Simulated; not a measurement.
# Electron–phonon scattering in SmMn2Ge2 (I4/mmm)

Aim: how strongly do electrons couple to phonons in SmMn2Ge2 (I4/mmm), and what resistivity does that give?

Method: DFT PBEsol, scalar-relativistic, plane waves, PAW, the trivalent lanthanide norm-conserving with 4f in the core; PAW set nc+soft_1.

**Measured values to reproduce.**

For SmMn2Ge2 (polycrystalline), “Magnetic, magneto-thermal and magneto-transport properties in SmMn2Si2-xGex compounds” (2007, arxiv:0705.2237) gives, by relaxation calorimetry: Sommerfeld coefficient γ (electronic heat capacity coefficient, C/T fit 2-15 K) 24.2 mJ/(mol K²).

## (1) The structure

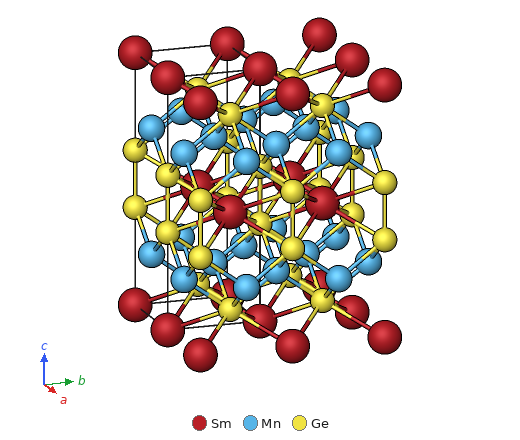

The starting structure, seen slightly off an axis (samarium red, manganese blue, germanium yellow). 2×2×1 cells are drawn. This picture shows the conventional cell, with its axes. Some periodic images of atoms are drawn too.

## (2) Rough relaxation

Large forces or a large pressure at the start call for a first relaxation with loose thresholds.

Input file input.yaml:

```yaml
crystal:
  lattice:
    - [-2.0669526445, 2.0669526445, 5.5406980549]
    - [2.0669526445, -2.0669526445, 5.5406980549]
    - [2.0669526445, 2.0669526445, -5.5406980549]
  atoms:
    - { symbol: Sm, position: [0.0, 0.0, 0.0] }
    - { symbol: Mn, position: [0.75, 0.25, 0.5], spin: 2.83 }
    - { symbol: Mn, position: [0.25, 0.75, 0.5], spin: 2.83 }
    - { symbol: Ge, position: [0.61352123, 0.61352123, 0.0] }
    - { symbol: Ge, position: [0.38647877, 0.38647877, 0.0] }
kpoints:
  mp_grid: { grid: [6, 6, 6] }
hamiltonian:
  xc: pbesol
  pseudopotentials:
    kind: paw
    paw:
      Sm: "pseudopotentials/pbe/nc/lanthanide_3plus/Sm.nc.paw"
      folder: soft_1
    xc_functional: pbe
scf:
  occupations: { method: gaussian, width: 0.1 }
output:
  forces: true
  stress: true
  eigenvalues: true
  populations: true
magnetization:
  spin_polarized: true
relax:
  adjacent_minimum: "off"
  f_tol: 0.05
  max_steps: 80
  cell: { stress_tol: 0.5 }
```

Launch:

```bash
> dft run input.yaml --threads 8 --pin off --max-ram 20480MiB --backend cpu --events-out ev --progress --plain --runs-dir out
```

Numbers of over 12 decimals in the logs are rounded to 6 here.

What it wrote:

```text
The last accepted step is kept in <dir> (removed where the run ends without a failure and the disk answers)
basis.fft_grid_basis auto: the FFT boxes are laid along the combinations [[1, 0, 1], [0, 1, 1], [0, 0, 1]] of the cell's own vectors, 4.134, 4.134 and 6.264 Å long. The dense box has 36×36×54 points. Along the cell's own vectors, as sized, it would have 54×54×54, 2.25 times as many. Of the 16 symmetry operations that the crystal satisfies within crystal.symmetry.tolerance (time reversal apart; of a slab, those that k [...]
Sm: read from a norm-conserving record beside PAW files; such a site has no one-centre terms, and under a hybrid no exact exchange with its core (scaled_semilocal), whatever hamiltonian.pseudopotentials.frozen_core_exchange says
Engine: dft, aarch64-unknown-linux-gnu
Pseudopotentials: kind: paw
Pseudopotential: Sm, nc, valence charge 11, recommended cutoff 680.284656 eV (normal), <dir>
Pseudopotential: Mn, paw, valence charge 15, recommended cutoff 420 eV (normal), soft_1/Mn.paw
Pseudopotential: Ge, paw, valence charge 14, recommended cutoff 420 eV (normal), soft_1/Ge.paw
Functional definition: PBEsol
  exchange = pbesol_x
  correlation = pbesol_c
Crystal: 5 atoms, lattice volume = 94.686 Å³
Basis set: ecut = 680.284656 eV, 3855 PW (Γ), FFT grids on a1+a3, a2+a3, a3, exchange–correlation on 72×72×108 points (8 copies of the dense FFT grid, shifted against one another)
Bands: 45, of which v1, the nominal top of the filled ones, is band 35 counted from 1 (34 counted from 0)
Symmetry: 16 space group operations
Space group: I4/mmm (ITA 139), of the structure as read, at distance tolerance 4.6e-5 Å
Magnetic group: BNS 139.531 (UNI 1191), of the structure as read, at distance tolerance 4.6e-5 Å
k-points: 30 of 216
Non-local potential: Sm, projectors of the file, l = 0: 2, l = 1: 2, l = 2: 2, l = 3: 1
Non-local potential: Mn, projectors of the file, l = 0: 3, l = 1: 2, l = 2: 3, l = 3: 1
Non-local potential: Ge, projectors of the file, l = 0: 2, l = 1: 2, l = 2: 3, l = 3: 1
PAW form: soft (Blöchl's): semilocal exchange-correlation on the pseudo side does not see the compensation charge
PAW frozen core: Mn, regenerated for the run's functional, and the local potential with it (the file was generated under x = pbe(κ = 0.804, μ = 0.219515), c = pbe(β = 0.066725))
PAW frozen core: Ge, regenerated for the run's functional, and the local potential with it (the file was generated under x = pbe(κ = 0.804, μ = 0.219515), c = pbe(β = 0.066725))
PAW one-centre angular grid: Mn, 590 points (default); XC on 64 Gauss nodes
PAW one-centre angular grid: Ge, 590 points (default); XC on 64 Gauss nodes
Initial density: superposition of atomic densities (chi_scale 0.1, normalization cell, long waves kept (reshape's long-wave potential 0.01 eV rms))
Starting moments: Σ|m| = 5.66 μB on 2 of 5 sites
Initial wavefunctions: pseudopotential atomic-orbital guess
Functional: x = pbesol(κ = 0.804, μ = 0.123457), c = pbesol(β = 0.046)
SCF iter   1: F=—  HF=-17334.922869 eV  |F-HF|=—  |Δ(HF+E_count)|=         —  Δρ=3.76e-2 (↑3.76e-2 ↓3.13e-2)  dr2=4.56e0  dr2_m=9.55e-2  M=5.053 μB ∫|m|=5.716 μB  β_m=0.30  ethr=3.10e-3  ⟨swp⟩=6.1  Hψ=9139  notcnv=0  defer=1
Mixer restart at iter 1: flushing history
preconditioner: auto → Kerker (q_TF=auto, 2.588 Å⁻¹)  [metal: Δε(μ)=0.001 eV  Ē_g=15.592 eV  σ=0.100 eV  W_gap=0.00  n_scr=32 (ndim 8)  ℏωp=27.3 eV  f_vac=0.000  D(μ)=4.37/eV (n_scr^D=32)]
spin=Collinear: Kerker preconditioning applied to the charge; magnetization (m = ρ↑ − ρ↓) channel mixes plain (no charge-response kernel on spin).
SCF iter   2: F=—  HF=-17333.395399 eV  |F-HF|=—  |Δ(HF+E_count)|=    1.53e0  Δρ=1.42e-2 (↑1.26e-2 ↓1.42e-2)  dr2=4.16e-1  dr2_m=6.08e-2  M=5.122 μB ∫|m|=5.820 μB  β_m=0.34  ethr=3.10e-3  ⟨swp⟩=2.0  Hψ=4127  notcnv=0  defer=205
SCF iter   3: F=—  HF=-17333.569218 eV  |F-HF|=—  |Δ(HF+E_count)|=   1.74e-1  Δρ=1.23e-2 (↑1.23e-2 ↓8.72e-3)  dr2=1.93e-1  dr2_m=3.18e-2  M=5.089 μB ∫|m|=5.854 μB  β_m=0.67  ethr=6.03e-4  ⟨swp⟩=2.2  Hψ=3860  notcnv=0  defer=206
SCF iter   4: F=—  HF=-17334.083003 eV  |F-HF|=—  |Δ(HF+E_count)|=         —  Δρ=1.39e-2 (↑1.39e-2 ↓7.34e-3)  dr2=4.51e-1  dr2_m=1.43e-2  M=5.029 μB ∫|m|=5.903 μB  β_m=0.67  ethr=2.79e-4  ⟨swp⟩=2.0  Hψ=4459  notcnv=0  defer=205
Mixer restart at iter 4: flushing history
SCF iter   5: F=—  HF=-17334.345240 eV  |F-HF|=—  |Δ(HF+E_count)|=   2.62e-1  Δρ=1.22e-2 (↑1.22e-2 ↓5.25e-3)  dr2=7.90e-2  dr2_m=5.46e-2  M=4.736 μB ∫|m|=5.646 μB  β_m=0.57  ethr=2.79e-4  ⟨swp⟩=2.4  Hψ=5400  notcnv=0  defer=201
SCF iter   6: F=—  HF=-17334.302889 eV  |F-HF|=—  |Δ(HF+E_count)|=   4.24e-2  Δρ=3.34e-3 (↑2.59e-3 ↓3.34e-3)  dr2=5.53e-2  dr2_m=4.54e-3  M=4.828 μB ∫|m|=5.725 μB  β_m=0.78  ethr=1.15e-4  ⟨swp⟩=2.0  Hψ=5040  notcnv=0  defer=200
SCF iter   7: F=—  HF=-17334.295061 eV  |F-HF|=—  |Δ(HF+E_count)|=   7.83e-3  Δρ=2.19e-3 (↑2.19e-3 ↓2.00e-3)  dr2=1.14e-2  dr2_m=1.20e-4  M=4.877 μB ∫|m|=5.756 μB  β_m=0.86  ethr=8.01e-5  ⟨swp⟩=2.0  Hψ=3657  notcnv=0  defer=201
SCF iter   8: F=—  HF=-17334.295637 eV  |F-HF|=—  |Δ(HF+E_count)|=   5.76e-4  Δρ=1.09e-3 (↑8.61e-4 ↓1.09e-3)  dr2=5.89e-4  dr2_m=7.60e-4  M=4.930 μB ∫|m|=5.808 μB  β_m=0.93  ethr=1.65e-5  ⟨swp⟩=2.0  Hψ=3551  notcnv=0  defer=201
SCF iter   9: F=—  HF=-17334.296446 eV  |F-HF|=—  |Δ(HF+E_count)|=   8.08e-4  Δρ=1.77e-3 (↑1.77e-3 ↓2.90e-4)  dr2=2.85e-3  dr2_m=8.21e-4  M=4.966 μB ∫|m|=5.842 μB  β_m=0.93  ethr=8.54e-7  ⟨swp⟩=2.0  Hψ=4912  notcnv=0  defer=200
SCF iter  10: F=—  HF=-17334.296097 eV  |F-HF|=—  |Δ(HF+E_count)|=   3.49e-4  Δρ=9.34e-4 (↑9.34e-4 ↓1.40e-4)  dr2=1.07e-3  dr2_m=1.83e-4  M=4.969 μB ∫|m|=5.846 μB  β_m=0.69  ethr=8.54e-7  ⟨swp⟩=2.0  Hψ=4143  notcnv=0  defer=200
SCF iter  11: F=—  HF=-17334.295829 eV  |F-HF|=—  |Δ(HF+E_count)|=   2.68e-4  Δρ=1.74e-4 (↑1.74e-4 ↓4.91e-5)  dr2=5.66e-5  dr2_m=4.09e-6  M=4.970 μB ∫|m|=5.847 μB  β_m=0.85  ethr=8.54e-7  ⟨swp⟩=3.0  Hψ=4754  notcnv=0  defer=200
SCF iter  12: F=—  HF=-17334.295816 eV  |F-HF|=—  |Δ(HF+E_count)|=   1.29e-5  Δρ=2.05e-5 (↑2.05e-5 ↓1.58e-5)  dr2=1.61e-6  dr2_m=1.50e-8  M=4.970 μB ∫|m|=5.847 μB  β_m=0.92  ethr=8.20e-8  ⟨swp⟩=2.1  Hψ=3252  notcnv=0  defer=200
SCF iter  13: F=—  HF=-17334.391720 eV  |F-HF|=—  |Δ(HF+E_count)|=         —  Δρ=2.34e-2 (↑2.34e-2 ↓1.93e-2)  dr2=2.18e-2  dr2_m=3.93e-1  M=5.842 μB ∫|m|=6.621 μB  β_m=1.00  ethr=2.34e-9  ⟨swp⟩=2.6  Hψ=4228  notcnv=0  defer=200
Mixer restart at iter 13: flushing history
[...]
iter 11 did not close the SCF: its close was put off until two iterations running show no level that it waits for move by more than its bar (scf_convergence_deferred on its scf_iter line)
SCF iter  11: F=-17335.015834 eV  HF=-17335.015834 eV  |F-HF|=5.88e-9  |Δ(HF+E_count)|=   2.15e-9  Δρ=1.32e-6 (↑1.17e-6 ↓1.32e-6)  dr2=6.47e-9  dr2_m=9.60e-12  M=3.632 μB ∫|m|=4.398 μB  β_m=0.97  ethr=3.24e-11  ⟨swp⟩=1.9  Hψ=6376  notcnv=0
SCF iter  12: F=-17335.015834 eV  HF=-17335.015834 eV  |F-HF|=1.64e-10  |Δ(HF+E_count)|=  5.78e-10  Δρ=2.18e-7 (↑2.18e-7 ↓1.87e-7)  dr2=1.91e-10  dr2_m=3.31e-13  M=3.632 μB ∫|m|=4.398 μB  ethr=9.37e-12  ⟨swp⟩=1.1  Hψ=5824  notcnv=0
SCF 3 converged in 12 iterations: F = -17335.015834 eV  dr2 = 1.91e-10
relax step   3: F+E_penalty+E_count = -17335.01583368 eV  Δ(F+E_penalty+E_count) = -6.577e-2 eV  max|allowed force component| = 9.127e-2 eV/Å  Δτ_max = 0.0561 Å  P = +1.563 GPa  Ω = 81.187 Å³  energy of the carried Pulay correction = +6.098e-4 eV  (12 SCF iters, dr2 threshold 5.00e-7 eV, accepted)
[...]
relax step   4: F+E_penalty+E_count = -17335.02241040 eV  Δ(F+E_penalty+E_count) = -6.577e-3 eV  max|allowed force component| = 4.054e-3 eV/Å  Δτ_max = 0.0108 Å  P = -0.153 GPa  Ω = 82.322 Å³  energy of the carried Pulay correction = +5.549e-4 eV  (9 SCF iters, dr2 threshold 5.00e-7 eV, accepted)
Initial wavefunctions: pseudopotential atomic-orbital guess (no wavefunctions were taken with the density)
iter 1 solved again at ethr=3.17e-8 eV; its pass at ethr=3.10e-3 eV (dr2=2.19e-5 eV) is discarded
SCF iter   1: F=—  HF=-17335.021915 eV  |F-HF|=—  |Δ(HF+E_count)|=         —  Δρ=2.83e-5 (↑2.83e-5 ↓2.48e-5)  dr2=4.27e-7  dr2_m=4.14e-8  M=3.673 μB ∫|m|=4.447 μB  β_m=0.65  ethr=3.17e-8  ⟨swp⟩=5.4  Hψ=18738  notcnv=0
preconditioner: auto → Kerker (q_TF=auto, 2.377 Å⁻¹)  [metal: Δε(μ)=0.027 eV  Ē_g=16.473 eV  σ=0.100 eV  W_gap=0.15  n_scr=16 (ndim 8)  ℏωp=29.2 eV  f_vac=0.000  D(μ)=3.12/eV (n_scr^D=32)]
spin=Collinear: Kerker preconditioning applied to the charge; magnetization (m = ρ↑ − ρ↓) channel mixes plain (no charge-response kernel on spin).
SCF iter   2: F=—  HF=-17335.022013 eV  |F-HF|=—  |Δ(HF+E_count)|=   9.80e-5  Δρ=1.28e-5 (↑1.28e-5 ↓1.14e-5)  dr2=1.04e-7  dr2_m=1.63e-8  M=3.673 μB ∫|m|=4.446 μB  β_m=0.55  ethr=6.18e-10  ⟨swp⟩=2.5  Hψ=4562  notcnv=0
SCF iter   3: F=—  HF=-17335.022013 eV  |F-HF|=—  |Δ(HF+E_count)|=   7.36e-8  Δρ=4.05e-6 (↑4.05e-6 ↓3.63e-6)  dr2=1.05e-8  dr2_m=8.29e-10  M=3.673 μB ∫|m|=4.446 μB  β_m=0.58  ethr=1.51e-10  ⟨swp⟩=2.0  Hψ=4225  notcnv=0
SCF iter   4: F=—  HF=-17335.022013 eV  |F-HF|=—  |Δ(HF+E_count)|=   1.42e-8  Δρ=1.56e-6 (↑1.56e-6 ↓1.30e-6)  dr2=6.63e-9  dr2_m=2.50e-11  M=3.673 μB ∫|m|=4.446 μB  β_m=0.79  ethr=1.52e-11  ⟨swp⟩=2.2  Hψ=4376  notcnv=0
SCF iter   5: F=—  HF=-17335.022013 eV  |F-HF|=—  |Δ(HF+E_count)|=   1.30e-8  Δρ=1.35e-6 (↑5.45e-7 ↓1.35e-6)  dr2=4.32e-9  dr2_m=4.42e-10  M=3.673 μB ∫|m|=4.447 μB  β_m=0.89  ethr=9.61e-12  ⟨swp⟩=2.0  Hψ=4495  notcnv=0
SCF iter   6: F=—  HF=-17335.022013 eV  |F-HF|=—  |Δ(HF+E_count)|=   2.35e-9  Δρ=8.82e-7 (↑8.82e-7 ↓8.44e-7)  dr2=3.84e-9  dr2_m=2.39e-12  M=3.673 μB ∫|m|=4.447 μB  β_m=0.89  ethr=6.26e-12  ⟨swp⟩=2.0  Hψ=4210  notcnv=0
SCF iter   7: F=-17335.022013 eV  HF=-17335.022013 eV  |F-HF|=9.79e-10  |Δ(HF+E_count)|=  9.64e-10  Δρ=6.08e-7 (↑4.19e-7 ↓6.08e-7)  dr2=9.33e-10  dr2_m=8.62e-12  M=3.673 μB ∫|m|=4.447 μB  ethr=5.57e-12  ⟨swp⟩=3.9  Hψ=10680  notcnv=0
SCF 5 converged in 7 iterations: F = -17335.022013 eV  dr2 = 9.33e-10
relax step   5: F+E_penalty+E_count = -17335.02201277 eV  Δ(F+E_penalty+E_count) = +3.976e-4 eV  max|allowed force component| = 3.653e-3 eV/Å  Δτ_max = 0.0000 Å  P = -0.154 GPa  Ω = 82.322 Å³  stress off target by 1.71e-1 GPa  SCF on the basis re-selected at this cell (its energy is not comparable with the rows above)  (7 SCF iters)
basis re-selected at this cell: Δ(F+E_penalty+E_count) = +3.976e-4 eV, ΔP = -0.001 GPa vs the last step (what re-selecting the basis moved, of the pressure what is left beyond the Pulay correction that the steps carried, after the strain that the cell walked since its last selection, with what the two solves' SCF thresholds leave and, on support functions, any second-order correction that the steps lacked; it is no m [...]
SCF converged after 7 iterations
Magnetization: 3.6731 μB (36.3366 up, 32.6634 down)
Absolute magnetization: 4.4443 μB (∫|ρ↑−ρ↓|, with the PAW one-centre terms)
Spin contamination: 0.1958 ħ² per cell (⟨S²⟩ above its minimum at these occupations)
Per-site moments (μB) at R_I (Å): [(-0.073432, 1.265109), (1.893684, 0.987004), (1.893684, 0.987004), (-0.059924, 0.987004), (-0.059924, 0.987004)]
Free energy (F): -17335.022013 eV
Harris-Foulkes:  -17335.022013 eV  (|F-HF|=9.79e-10)
Internal energy: -17335.006433 eV  (E = F + TS)
E sigma→0 (E₀):  -17335.014223 eV
Entropy (-TS):   -0.015580 eV (-3.116 meV/atom)
Fermi energy:    14.476718 eV
--- Per-component energies (eV) ---
  E_band       = -645.264795
  E_kinetic    = 1090.633945
  E_local      = -9242.093403  (includes V_loc(G=0)·N_el)
  E_nonlocal   = 1392.762331
  E_hartree    = 4000.332866
  E_xc         = -633.744233
  E_vxc        = -602.433024  (∫ρ·V_xc dr)
  E_paw        = -6541.794378  (= ΣΔE_a)
  E_vpaw       = -1284.797533  (= ΣTr[D̂ρ^β])
  E_aug_tail   = 0.000040  (compensation charges beyond the density's cutoff)
  E_ewald      = -7403.278777
  E_core_change = 2.175177  (= ΣΔE_core)
  E_smearing   = -0.015580  (= −TS)
  E_closure    = -0.000000  (closes the sum)
  Σ components = -17335.022013   (vs F -17335.022013, Δ=0.00e0)
--- Forces (eV/Å), atoms counted from 1 ---
  atom   1  Sm    -0.00000000     0.00000000    -0.00000000
  atom   2  Mn     0.00000000    -0.00000000    -0.00000000
  atom   3  Mn    -0.00000000    -0.00000000     0.00000000
  atom   4  Ge    -0.00000000    -0.00000000     0.00365327
  atom   5  Ge     0.00000000     0.00000000    -0.00365327
  max |Σ_I F_I| component: 2.60e-18 eV/Å
--- Stress (GPa, compression-positive) ---
       -0.170578       0.000000       0.000000
        0.000000      -0.170578      -0.000000
        0.000000       0.000000      -0.122278
  P = ⅓ Tr σ = -0.1545 GPa (-1.545 kbar)
--- Band table (eV; the first three rows and the last of 60) ---
  k-point 0 ↑: bands = [... 31 lower, 13.2363, 13.3833, 13.8817, 13.9314, 13.9457, 13.9457, 15.1059, 17.1568, ... 6 higher]
  k-point 1 ↑: bands = [... 31 lower, 13.2299, 13.3717, 13.6236, 13.6674, 13.9088, 14.0546, 15.0370, 15.3183, ... 6 higher]
  k-point 2 ↑: bands = [... 31 lower, 12.6794, 12.8172, 13.3161, 13.4128, 13.6509, 14.1107, 15.1275, 15.4102, ... 6 higher]
  k-point 29 ↓: bands = [... 31 lower, 13.3102, 14.0102, 15.9231, 15.9231, 16.3228, 16.4878, 16.5282, 17.5914, ... 6 higher]
--- Relaxed structure (4 steps of the walk, 4 accepted, 1 SCFs on fresh bases) ---
  F+E_penalty+E_count = -17335.02201277 eV   max|allowed force component| = 3.653e-3 eV/Å   (the final SCF, on the basis selected at the relaxed cell)
  cell:  # Å, volume = 82.3220 Å³
    - [-1.963733, 1.963733, 5.336927]
    - [1.963733, -1.963733, 5.336927]
    - [1.963733, 1.963733, -5.336927]
  atoms:
    - { symbol: Sm, position: [3.4439628448746533e-19, 3.4439628448746634e-19, 0] }
    - { symbol: Mn, position: [0.750000, 0.250000, 0.500000] }
    - { symbol: Mn, position: [0.250000, 0.750000, 0.500000] }
    - { symbol: Ge, position: [0.621921, 0.621921, 0] }
    - { symbol: Ge, position: [0.378079, 0.378079, 0] }
--- Löwdin populations: 5 sites ---
  site symbol       q [e]    m [muB]
     0     Sm     10.8179    -0.1610
     1     Mn     14.3997     2.0805
     2     Mn     14.3997     2.0805
     3     Ge     14.4995    -0.1591
     4     Ge     14.4995    -0.1591
  spilling = 0.005561 (of n_electrons = 69.000000)
```

Wall time 34 s (8 threads of Arm Neoverse V2, shared host); peak memory 1 GiB; 4.2 min of CPU time.

Step by step:

```csv
step,energy less that of the first step (eV),largest force component (eV/Å),pressure (GPa),volume (Å³)
1,0.0000,1.1431,-12.46,94.69
2,-0.6542,0.8901,-2.28,83.69
3,-0.7200,0.0913,1.56,81.19
4,-0.7266,0.0041,-0.15,82.32
5*,-0.7262,0.0037,-0.15,82.32
```

Relaxation steps marked * repeat the geometry before them on a plane-wave basis chosen anew for their cell, so energy and pressure can jump there.

The run keeps the 16 symmetry operations that it works with, so distortions that break them were not tested.

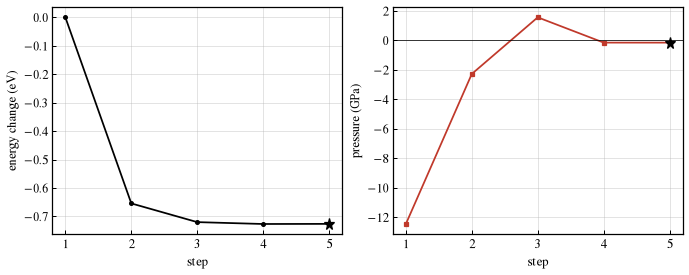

Energy and pressure along the relaxation. Stars mark steps on a basis chosen anew.

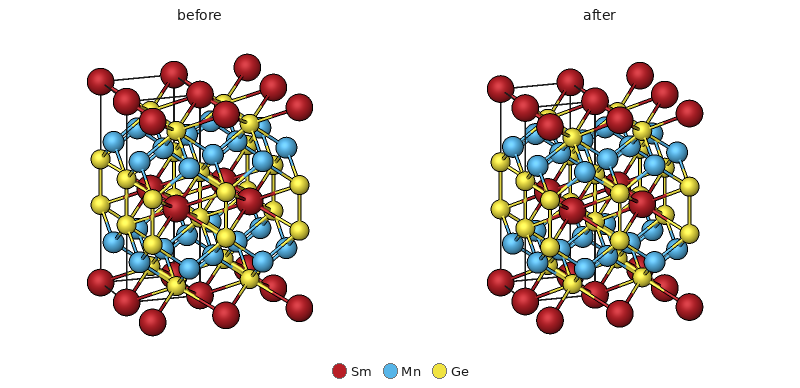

Before and after, at one scale.

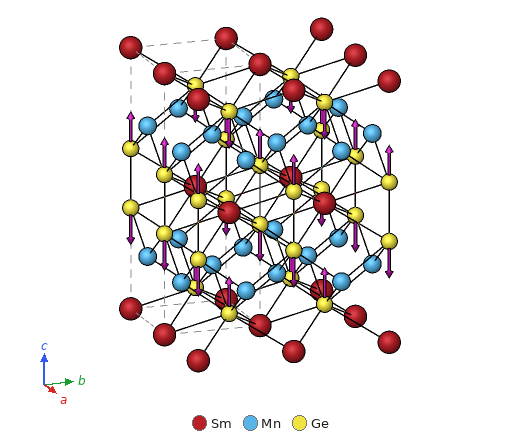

Displacements in the relaxation, exaggerated, measured against the changing cell; the longest in the cell stands for 0.09 Å. 2×2×1 conventional cells are drawn. Some periodic images of atoms are drawn too.

```csv
"conventional cell, symmetrised",before,after,change
a (Å),4.134,3.927,-5.0 %
b (Å),4.134,3.927,-5.0 %
c (Å),11.081,10.674,-3.7 %
volume (Å³/atom),18.94,16.46,-13.1 %
```

The atoms that moved most (Å, as changes of fractional coordinates times the final cell):

```csv
atom,dx,dy,dz,length
Ge4,0.000,0.000,0.090,0.090
Ge5,0.000,0.000,-0.090,0.090
```

The relaxed structure:

```xyz
5
Lattice="-1.9637 1.9637 5.3369 1.9637 -1.9637 5.3369 1.9637 1.9637 -5.3369" Properties=species:S:1:pos:R:3 pbc="T T T"
Sm    0.0000    0.0000    0.0000
Mn    0.0000    1.9637    2.6685
Mn    1.9637    0.0000    2.6685
Ge    0.0000    0.0000    6.6383
Ge    0.0000    0.0000    4.0356
```

This step gave:

* magnetization: 3.673 μB
* absolute magnetization: 4.444 μB
* site moments: -0.07343, 1.894, 1.894, -0.05992, -0.05992 μB
* pressure: -0.1545 GPa
* volume per atom: 16.46 Å³/atom
* metallic on mesh: yes
* gap on the k-mesh: 0 eV

The largest force is now 0.0037 eV/Å and the largest stress component 0.17 GPa.

(Continued in part 2 of 3.)

[Logs are printed without paths, hosts, clocks, repeated set-up lines and the standing remarks that a program may print on its own settings, such as how far it seeks lower states.]

[Hosts, paths, dates, database ids (printed as entryN), source tags and the programs' standing remarks are cut or masked in the printed files.]
